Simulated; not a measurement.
# SiH4 (singlet): wB97X-V, wB97M-V, B2PLYP over a scan of the scale of all distances, cc-pVDZ

How well do these functionals follow the top wave-function level for SiH4 (singlet) over a scan of the scale of all distances?

Program: an electronic-structure code, Gaussian basis. Level of theory: cc-pVDZ, all electrons in the functionals, frozen cores in the correlation of double hybrids and RPA. These are calculated values, not measurements.

The runs, in order: wB97X-V, wB97M-V, B2PLYP, at 0.866; 1.000; 1.102; 1.288; 1.475; 1.743; 2.012; 2.431.

17 further runs of the same task are left out: 1 for a known fault of the program, 12 that didn't finish, 4 set aside as unsound or not needed.

## Step 1: The geometry

The geometry derives from a PBE0/def2-TZVP stationary point (not a proven minimum). All distances are scaled together.

5 atoms, charge 0, spin multiplicity 1.

Atoms are counted from 1 here; the program's logs count them from 0.

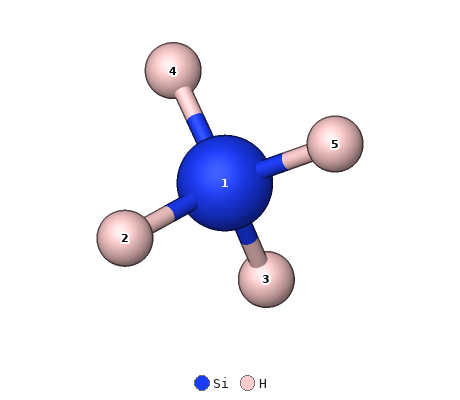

The structure; silicon blue, hydrogen pink; atoms are numbered from 1 in the order of the file.

No dispersion term is added; wB97X-V, wB97M-V hold VV10 nonlocal correlation.

The geometry shown and the zero of energy belong to the point 1.000. The yardstick, RCCSDT(Q), and other wave-function levels (R restricted, U unrestricted, valence and pair active spaces) come from earlier runs.

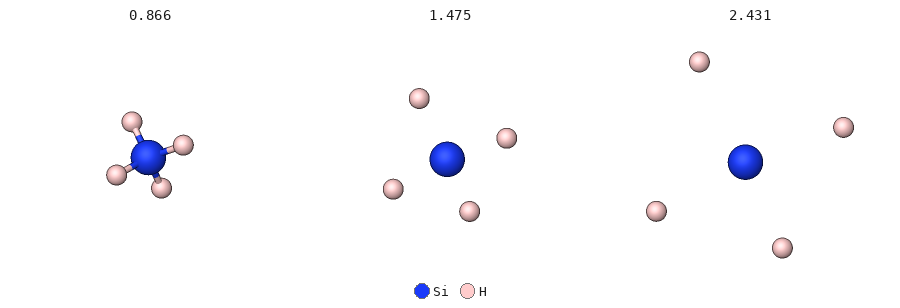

Three points of the scan; sticks are drawn by distance.

## Step 2: wB97X-V, 0.866

in.yaml reads:

```yaml
crystal:
  periodic: [false, false, false]
  atoms:
    - {symbol: Si, position_ang: [0.000000, 0.000000, 0.000000]}
    - {symbol: H, position_ang: [0.741166, 0.743673, 0.742015]}
    - {symbol: H, position_ang: [-0.744371, -0.739931, 0.742548]}
    - {symbol: H, position_ang: [-0.740196, 0.740893, -0.745755]}
    - {symbol: H, position_ang: [0.743401, -0.744635, -0.738808]}
basis:
  gaussian: {orbitals: cc-pVDZ}
hamiltonian: {xc: {name: wB97X-V}}
```

Run with:

```
> dft run in.yaml --threads 1 --pin off --events-out ev --progress --plain --max-ram 2393MiB
```

Output, cut to the lines that bear on the results:

```text
Functional definition: wB97X-V
  name "wB97X-V"
  cite "Mardirossian & Head-Gordon, Phys. Chem. Chem. Phys. 16, 9904 (2014) doi:10.1039/C3CP54374A"
  cite "Becke, J. Chem. Phys. 107, 8554 (1997) doi:10.1063/1.475007"
  cite "Vydrov & Van Voorhis, J. Chem. Phys. 133, 244103 (2010) doi:10.1063/1.3521275"
[...]
      + integral(e_c_pw_opposite_spin*poly(b97_u_opposite, cos0, cos1)) + vv10(b, c)
353 factors; integrals over basis functions are off by at most 7.2e-4 eV
143 factors; integrals over basis functions are off by at most 4.3e-6 eV
[...]
mean field -7938.72859168 eV, -291.7428946808 hartree, gradient 1.9e-5 eV, S^2 0.000000; 0 other end points of the search recorded, 0 dependent functions left out
reference -7938.72859030 eV, -291.7428946301 hartree; 9, 9 occupied and 29, 29 virtual orbitals, 353 factors
Total energy: -7938.72859030 eV, -291.7428946301 hartree
```

Wall time 0.87 s (1 thread of Intel Xeon Platinum 8488C, shared host).

## Step 3: wB97X-V, 1.000

in.yaml reads:

```yaml
crystal:
  periodic: [false, false, false]
  atoms:
    - {symbol: Si, position_ang: [0.000000, 0.000000, 0.000000]}
    - {symbol: H, position_ang: [0.855850, 0.858745, 0.856831]}
    - {symbol: H, position_ang: [-0.859551, -0.854424, 0.857445]}
    - {symbol: H, position_ang: [-0.854730, 0.855535, -0.861149]}
    - {symbol: H, position_ang: [0.858431, -0.859856, -0.853127]}
basis:
  gaussian: {orbitals: cc-pVDZ}
hamiltonian: {xc: {name: wB97X-V}}
```

Same command.

Output, cut to the lines that bear on the results:

```text
Functional definition: wB97X-V
  name "wB97X-V"
  cite "Mardirossian & Head-Gordon, Phys. Chem. Chem. Phys. 16, 9904 (2014) doi:10.1039/C3CP54374A"
  cite "Becke, J. Chem. Phys. 107, 8554 (1997) doi:10.1063/1.475007"
  cite "Vydrov & Van Voorhis, J. Chem. Phys. 133, 244103 (2010) doi:10.1063/1.3521275"
[...]
      + integral(e_c_pw_opposite_spin*poly(b97_u_opposite, cos0, cos1)) + vv10(b, c)
353 factors; integrals over basis functions are off by at most 1.0e-3 eV
143 factors; integrals over basis functions are off by at most 7.1e-6 eV
[...]
mean field -7940.92605177 eV, -291.8236498496 hartree, gradient 1.6e-6 eV, S^2 0.000000; 0 other end points of the search recorded, 0 dependent functions left out
reference -7940.92605035 eV, -291.8236497973 hartree; 9, 9 occupied and 29, 29 virtual orbitals, 353 factors
Total energy: -7940.92605035 eV, -291.8236497973 hartree
```

Wall time 0.91 s (1 thread of Intel Xeon Platinum 8488C, shared host).

## Step 4: wB97X-V, 1.102

in.yaml reads:

```yaml
crystal:
  periodic: [false, false, false]
  atoms:
    - {symbol: Si, position_ang: [0.000000, 0.000000, 0.000000]}
    - {symbol: H, position_ang: [0.943147, 0.946337, 0.944227]}
    - {symbol: H, position_ang: [-0.947225, -0.941575, 0.944905]}
    - {symbol: H, position_ang: [-0.941913, 0.942799, -0.948986]}
    - {symbol: H, position_ang: [0.945991, -0.947561, -0.940146]}
basis:
  gaussian: {orbitals: cc-pVDZ}
hamiltonian: {xc: {name: wB97X-V}}
```

The command is unchanged.

Output, cut to the lines that bear on the results:

```text
Functional definition: wB97X-V
  name "wB97X-V"
  cite "Mardirossian & Head-Gordon, Phys. Chem. Chem. Phys. 16, 9904 (2014) doi:10.1039/C3CP54374A"
  cite "Becke, J. Chem. Phys. 107, 8554 (1997) doi:10.1063/1.475007"
  cite "Vydrov & Van Voorhis, J. Chem. Phys. 133, 244103 (2010) doi:10.1063/1.3521275"
[...]
      + integral(e_c_pw_opposite_spin*poly(b97_u_opposite, cos0, cos1)) + vv10(b, c)
361 factors; integrals over basis functions are off by at most 6.5e-4 eV
143 factors; integrals over basis functions are off by at most 8.4e-6 eV
[...]
mean field -7940.31626787 eV, -291.8012407044 hartree, gradient 1.3e-5 eV, S^2 0.000000; 0 other end points of the search recorded, 0 dependent functions left out
reference -7940.31626641 eV, -291.8012406510 hartree; 9, 9 occupied and 29, 29 virtual orbitals, 361 factors
Total energy: -7940.31626641 eV, -291.8012406510 hartree
```

It took 0.94 s on 1 thread of Intel Xeon Platinum 8488C, shared host.

From 1.000: +14.1 kcal/mol.

## Step 5: wB97X-V, 1.288

in.yaml reads:

```yaml
crystal:
  periodic: [false, false, false]
  atoms:
    - {symbol: Si, position_ang: [0.000000, 0.000000, 0.000000]}
    - {symbol: H, position_ang: [1.102335, 1.106064, 1.103598]}
    - {symbol: H, position_ang: [-1.107102, -1.100498, 1.104390]}
    - {symbol: H, position_ang: [-1.100893, 1.101929, -1.109160]}
    - {symbol: H, position_ang: [1.105659, -1.107494, -1.098827]}
basis:
  gaussian: {orbitals: cc-pVDZ}
hamiltonian: {xc: {name: wB97X-V}}
```

The command is unchanged.

Output, cut to the lines that bear on the results:

```text
Functional definition: wB97X-V
  name "wB97X-V"
  cite "Mardirossian & Head-Gordon, Phys. Chem. Chem. Phys. 16, 9904 (2014) doi:10.1039/C3CP54374A"
  cite "Becke, J. Chem. Phys. 107, 8554 (1997) doi:10.1063/1.475007"
  cite "Vydrov & Van Voorhis, J. Chem. Phys. 133, 244103 (2010) doi:10.1063/1.3521275"
[...]
      + integral(e_c_pw_opposite_spin*poly(b97_u_opposite, cos0, cos1)) + vv10(b, c)
361 factors; integrals over basis functions are off by at most 8.4e-4 eV
143 factors; integrals over basis functions are off by at most 1.1e-5 eV
[...]
mean field -7937.11073174 eV, -291.6834394245 hartree, gradient 1.6e-5 eV, S^2 0.000000; 0 other end points of the search recorded, 0 dependent functions left out
reference -7937.11073022 eV, -291.6834393689 hartree; 9, 9 occupied and 29, 29 virtual orbitals, 361 factors
Total energy: -7937.11073022 eV, -291.6834393689 hartree
```

It took 0.84 s on 1 thread of Intel Xeon Platinum 8488C, shared host.

From 1.000: +88.0 kcal/mol.

## Step 6: wB97X-V, 1.475

in.yaml reads:

```yaml
crystal:
  periodic: [false, false, false]
  atoms:
    - {symbol: Si, position_ang: [0.000000, 0.000000, 0.000000]}
    - {symbol: H, position_ang: [1.262379, 1.266649, 1.263825]}
    - {symbol: H, position_ang: [-1.267838, -1.260276, 1.264732]}
    - {symbol: H, position_ang: [-1.260727, 1.261914, -1.270195]}
    - {symbol: H, position_ang: [1.266186, -1.268287, -1.258362]}
basis:
  gaussian: {orbitals: cc-pVDZ}
magnetization: {spin_polarized: true, initial_magnetization: 0}
hamiltonian: {xc: {name: wB97X-V}}
```

Same command.

Output, cut to the lines that bear on the results:

```text
Functional definition: wB97X-V
  name "wB97X-V"
  cite "Mardirossian & Head-Gordon, Phys. Chem. Chem. Phys. 16, 9904 (2014) doi:10.1039/C3CP54374A"
  cite "Becke, J. Chem. Phys. 107, 8554 (1997) doi:10.1063/1.475007"
  cite "Vydrov & Van Voorhis, J. Chem. Phys. 133, 244103 (2010) doi:10.1063/1.3521275"
[...]
      + integral(e_c_pw_opposite_spin*poly(b97_u_opposite, cos0, cos1)) + vv10(b, c)
353 factors; integrals over basis functions are off by at most 1.4e-3 eV
143 factors; integrals over basis functions are off by at most 1.3e-5 eV
[...]
mean field -7933.19319867 eV, -291.5394727398 hartree, gradient 1.4e-5 eV, S^2 0.000000; 2 other end points of the search recorded, 0 dependent functions left out
reference -7933.19319708 eV, -291.5394726811 hartree; 9, 9 occupied and 29, 29 virtual orbitals, 353 factors
Total energy: -7933.19319708 eV, -291.5394726811 hartree
```

Run time: 3.5 s. Hardware: 1 thread of Intel Xeon Platinum 8488C, shared host.

From the report: ⟨S²⟩ of the determinant 0.000 (pure singlet: 0.00).

From 1.000: +178.3 kcal/mol.

## Step 7: wB97X-V, 1.743

in.yaml reads:

```yaml
crystal:
  periodic: [false, false, false]
  atoms:
    - {symbol: Si, position_ang: [0.000000, 0.000000, 0.000000]}
    - {symbol: H, position_ang: [1.491747, 1.496793, 1.493456]}
    - {symbol: H, position_ang: [-1.498197, -1.489261, 1.494527]}
    - {symbol: H, position_ang: [-1.489795, 1.491197, -1.500983]}
    - {symbol: H, position_ang: [1.496246, -1.498728, -1.487000]}
basis:
  gaussian: {orbitals: cc-pVDZ}
magnetization: {spin_polarized: true, initial_magnetization: 0}
hamiltonian: {xc: {name: wB97X-V}}
```

Launched as before.

Output, cut to the lines that bear on the results:

```text
Functional definition: wB97X-V
  name "wB97X-V"
  cite "Mardirossian & Head-Gordon, Phys. Chem. Chem. Phys. 16, 9904 (2014) doi:10.1039/C3CP54374A"
  cite "Becke, J. Chem. Phys. 107, 8554 (1997) doi:10.1063/1.475007"
  cite "Vydrov & Van Voorhis, J. Chem. Phys. 133, 244103 (2010) doi:10.1063/1.3521275"
[...]
      + integral(e_c_pw_opposite_spin*poly(b97_u_opposite, cos0, cos1)) + vv10(b, c)
361 factors; integrals over basis functions are off by at most 9.5e-4 eV
143 factors; integrals over basis functions are off by at most 1.5e-5 eV
[...]
mean field -7929.09602868 eV, -291.3889045196 hartree, gradient 2.1e-5 eV, S^2 1.583640; 11 other end points of the search recorded, 0 dependent functions left out
reference -7929.09602835 eV, -291.3889045077 hartree; 9, 9 occupied and 29, 29 virtual orbitals, 361 factors
Total energy: -7929.09602835 eV, -291.3889045077 hartree
```

Wall time 14 s (1 thread of Intel Xeon Platinum 8488C, shared host).

From the report: ⟨S²⟩ of the determinant 1.584 (pure singlet: 0.00). The determinant is far from a pure spin state, so its energy mixes those of several spin states (harmless only where they are near-degenerate, as at dissociation).

From 1.000: +272.8 kcal/mol.

## Step 8: wB97X-V, 2.012

in.yaml reads:

```yaml
crystal:
  periodic: [false, false, false]
  atoms:
    - {symbol: Si, position_ang: [0.000000, 0.000000, 0.000000]}
    - {symbol: H, position_ang: [1.721970, 1.727795, 1.723943]}
    - {symbol: H, position_ang: [-1.729416, -1.719101, 1.725180]}
    - {symbol: H, position_ang: [-1.719717, 1.721336, -1.732632]}
    - {symbol: H, position_ang: [1.727164, -1.730029, -1.716491]}
basis:
  gaussian: {orbitals: cc-pVDZ}
magnetization: {spin_polarized: true, initial_magnetization: 0}
hamiltonian: {xc: {name: wB97X-V}}
```

Same command.

Output, cut to the lines that bear on the results:

```text
Functional definition: wB97X-V
  name "wB97X-V"
  cite "Mardirossian & Head-Gordon, Phys. Chem. Chem. Phys. 16, 9904 (2014) doi:10.1039/C3CP54374A"
  cite "Becke, J. Chem. Phys. 107, 8554 (1997) doi:10.1063/1.475007"
  cite "Vydrov & Van Voorhis, J. Chem. Phys. 133, 244103 (2010) doi:10.1063/1.3521275"
[...]
      + integral(e_c_pw_opposite_spin*poly(b97_u_opposite, cos0, cos1)) + vv10(b, c)
361 factors; integrals over basis functions are off by at most 2.5e-4 eV
143 factors; integrals over basis functions are off by at most 3.4e-5 eV
[...]
mean field -7927.76768315 eV, -291.3400887218 hartree, gradient 6.0e-6 eV, S^2 2.480777; 14 other end points of the search recorded, 0 dependent functions left out
reference -7927.76768429 eV, -291.3400887636 hartree; 9, 9 occupied and 29, 29 virtual orbitals, 361 factors
Total energy: -7927.76768429 eV, -291.3400887636 hartree
```

Wall time 13 s (1 thread of Intel Xeon Platinum 8488C, shared host).

From the report: ⟨S²⟩ of the determinant 2.481 (pure singlet: 0.00). The determinant is far from a pure spin state, so its energy mixes those of several spin states (harmless only where they are near-degenerate, as at dissociation).

From 1.000: +303.4 kcal/mol.

## Step 9: wB97X-V, 2.431

in.yaml reads:

```yaml
crystal:
  periodic: [false, false, false]
  atoms:
    - {symbol: Si, position_ang: [0.000000, 0.000000, 0.000000]}
    - {symbol: H, position_ang: [2.080571, 2.087609, 2.082955]}
    - {symbol: H, position_ang: [-2.089568, -2.077105, 2.084450]}
    - {symbol: H, position_ang: [-2.077849, 2.079805, -2.093454]}
    - {symbol: H, position_ang: [2.086846, -2.090309, -2.073952]}
basis:
  gaussian: {orbitals: cc-pVDZ}
magnetization: {spin_polarized: true, initial_magnetization: 0}
hamiltonian: {xc: {name: wB97X-V}}
```

The command is unchanged.

Output, cut to the lines that bear on the results:

```text
Functional definition: wB97X-V
  name "wB97X-V"
  cite "Mardirossian & Head-Gordon, Phys. Chem. Chem. Phys. 16, 9904 (2014) doi:10.1039/C3CP54374A"
  cite "Becke, J. Chem. Phys. 107, 8554 (1997) doi:10.1063/1.475007"
  cite "Vydrov & Van Voorhis, J. Chem. Phys. 133, 244103 (2010) doi:10.1063/1.3521275"
[...]
      + integral(e_c_pw_opposite_spin*poly(b97_u_opposite, cos0, cos1)) + vv10(b, c)
365 factors; integrals over basis functions are off by at most 2.2e-4 eV
143 factors; integrals over basis functions are off by at most 8.0e-5 eV
[...]
mean field -7927.20208039 eV, -291.3193032038 hartree, gradient 3.7e-6 eV, S^2 2.904938; 12 other end points of the search recorded, 0 dependent functions left out
reference -7927.20208276 eV, -291.3193032909 hartree; 9, 9 occupied and 29, 29 virtual orbitals, 365 factors
Total energy: -7927.20208276 eV, -291.3193032909 hartree
```

Run time: 19 s. Hardware: 1 thread of Intel Xeon Platinum 8488C, shared host.

From the report: ⟨S²⟩ of the determinant 2.905 (pure singlet: 0.00). The determinant is far from a pure spin state, so its energy mixes those of several spin states (harmless only where they are near-degenerate, as at dissociation).

From 1.000: +316.5 kcal/mol.

## Step 10: wB97M-V, 0.866

in.yaml reads:

```yaml
crystal:
  periodic: [false, false, false]
  atoms:
    - {symbol: Si, position_ang: [0.000000, 0.000000, 0.000000]}
    - {symbol: H, position_ang: [0.741166, 0.743673, 0.742015]}
    - {symbol: H, position_ang: [-0.744371, -0.739931, 0.742548]}
    - {symbol: H, position_ang: [-0.740196, 0.740893, -0.745755]}
    - {symbol: H, position_ang: [0.743401, -0.744635, -0.738808]}
basis:
  gaussian: {orbitals: cc-pVDZ}
hamiltonian: {xc: {name: wB97M-V}}
output: {orbitals: {seedname: orbitals}}
```

The command is unchanged.

Output, cut to the lines that bear on the results:

```text
Functional definition: wB97M-V
  name "wB97M-V"
  cite "Mardirossian & Head-Gordon, J. Chem. Phys. 144, 214110 (2016) doi:10.1063/1.4952647"
  cite "Becke, J. Chem. Phys. 107, 8554 (1997) doi:10.1063/1.475007"
  cite "Vydrov & Van Voorhis, J. Chem. Phys. 133, 244103 (2010) doi:10.1063/1.3521275"
  # Of w^i u^j: cxij and so on, Table III.
[...]
  gx(w, u) = 1 - cx + cx01*u + cx10*w
[...]
353 factors; integrals over basis functions are off by at most 7.2e-4 eV
143 factors; integrals over basis functions are off by at most 4.3e-6 eV
[...]
mean field -7938.97440801 eV, -291.7519282644 hartree, gradient 4.7e-5 eV, S^2 0.000000; 0 other end points of the search recorded, 0 dependent functions left out
reference -7938.97444135 eV, -291.7519294896 hartree; 9, 9 occupied and 29, 29 virtual orbitals, 353 factors
Total energy: -7938.97444135 eV, -291.7519294896 hartree
```

Wall time 0.91 s (1 thread of Intel Xeon Platinum 8488C, shared host).

## Step 11: wB97M-V, 1.000

in.yaml reads:

```yaml
crystal:
  periodic: [false, false, false]
  atoms:
    - {symbol: Si, position_ang: [0.000000, 0.000000, 0.000000]}
    - {symbol: H, position_ang: [0.855850, 0.858745, 0.856831]}
    - {symbol: H, position_ang: [-0.859551, -0.854424, 0.857445]}
    - {symbol: H, position_ang: [-0.854730, 0.855535, -0.861149]}
    - {symbol: H, position_ang: [0.858431, -0.859856, -0.853127]}
basis:
  gaussian: {orbitals: cc-pVDZ}
hamiltonian: {xc: {name: wB97M-V}}
output: {orbitals: {seedname: orbitals}}
```

The command is unchanged.

Output, cut to the lines that bear on the results:

```text
Functional definition: wB97M-V
  name "wB97M-V"
  cite "Mardirossian & Head-Gordon, J. Chem. Phys. 144, 214110 (2016) doi:10.1063/1.4952647"
  cite "Becke, J. Chem. Phys. 107, 8554 (1997) doi:10.1063/1.475007"
  cite "Vydrov & Van Voorhis, J. Chem. Phys. 133, 244103 (2010) doi:10.1063/1.3521275"
  # Of w^i u^j: cxij and so on, Table III.
[...]
  gx(w, u) = 1 - cx + cx01*u + cx10*w
[...]
353 factors; integrals over basis functions are off by at most 1.0e-3 eV
143 factors; integrals over basis functions are off by at most 7.1e-6 eV
[...]
mean field -7941.04306546 eV, -291.8279500234 hartree, gradient 8.3e-5 eV, S^2 0.000000; 0 other end points of the search recorded, 0 dependent functions left out
reference -7941.04309984 eV, -291.8279512869 hartree; 9, 9 occupied and 29, 29 virtual orbitals, 353 factors
Total energy: -7941.04309984 eV, -291.8279512869 hartree
```

It took 0.87 s on 1 thread of Intel Xeon Platinum 8488C, shared host.

## Step 12: wB97M-V, 1.102

in.yaml reads:

```yaml
crystal:
  periodic: [false, false, false]
  atoms:
    - {symbol: Si, position_ang: [0.000000, 0.000000, 0.000000]}
    - {symbol: H, position_ang: [0.943147, 0.946337, 0.944227]}
    - {symbol: H, position_ang: [-0.947225, -0.941575, 0.944905]}
    - {symbol: H, position_ang: [-0.941913, 0.942799, -0.948986]}
    - {symbol: H, position_ang: [0.945991, -0.947561, -0.940146]}
basis:
  gaussian: {orbitals: cc-pVDZ}
hamiltonian: {xc: {name: wB97M-V}}
output: {orbitals: {seedname: orbitals}}
```

Launched as before.

Output:

```text
Functional definition: wB97M-V
  name "wB97M-V"
  cite "Mardirossian & Head-Gordon, J. Chem. Phys. 144, 214110 (2016) doi:10.1063/1.4952647"
  cite "Becke, J. Chem. Phys. 107, 8554 (1997) doi:10.1063/1.475007"
  cite "Vydrov & Van Voorhis, J. Chem. Phys. 133, 244103 (2010) doi:10.1063/1.3521275"
  # Of w^i u^j: cxij and so on, Table III.
  parameter omega = 0.3/bohr
  parameter cx = 0.15
  parameter cx01 = 1.007
  parameter cx10 = 0.259
  parameter css00 = 0.443
  parameter css04 = -1.437
  parameter css10 = -4.535
  parameter css20 = -3.390
  parameter css43 = 4.278
  parameter cos00 = 1.000
  parameter cos10 = 1.358
  parameter cos20 = 2.924
  parameter cos21 = -8.812
  parameter cos60 = -1.390
  parameter cos61 = 9.142
  parameter b = 6.0
  parameter c = 0.01
  gx(w, u) = 1 - cx + cx01*u + cx10*w
  gss(w, u) = css00 + css04*u^4 + css10*w + css20*w^2 + css43*w^4*u^3
  gos(w, u) = cos00 + cos10*w + (cos20 + cos21*u)*w^2 + (cos60 + cos61*u)*w^6
  exchange = spin_sum(e_x_unif_sr(omega)*gx(b97_w, b97_u_x)) + cx*exact_x_sr(omega) + exact_x_lr(omega)
  correlation = spin_sum(e_c_pw_mod_same_spin*gss(b97_w, b97_u_same))
      + integral(e_c_pw_mod_opposite_spin*gos(b97_w_opposite, b97_u_opposite)) + vv10(b, c)
361 factors; integrals over basis functions are off by at most 6.5e-4 eV
143 factors; integrals over basis functions are off by at most 8.4e-6 eV
mean field evaluation 1: about -7940.2843 eV, gradient 4.5e0 eV
mean field evaluation 2: about -7940.3775 eV, gradient 1.1e0 eV
mean field evaluation 4: about -7940.3865 eV, gradient 3.7e-1 eV
mean field evaluation 8: about -7940.3870 eV, gradient 5.3e-4 eV
mean field -7940.38696762 eV, -291.8038388723 hartree, gradient 5.6e-5 eV, S^2 0.000000; 0 other end points of the search recorded, 0 dependent functions left out
reference -7940.38700277 eV, -291.8038401641 hartree; 9, 9 occupied and 29, 29 virtual orbitals, 361 factors
Total energy: -7940.38700277 eV, -291.8038401641 hartree
```

Wall time 0.91 s (1 thread of Intel Xeon Platinum 8488C, shared host).

From 1.000: +15.1 kcal/mol.

[end of part 1 of 3]
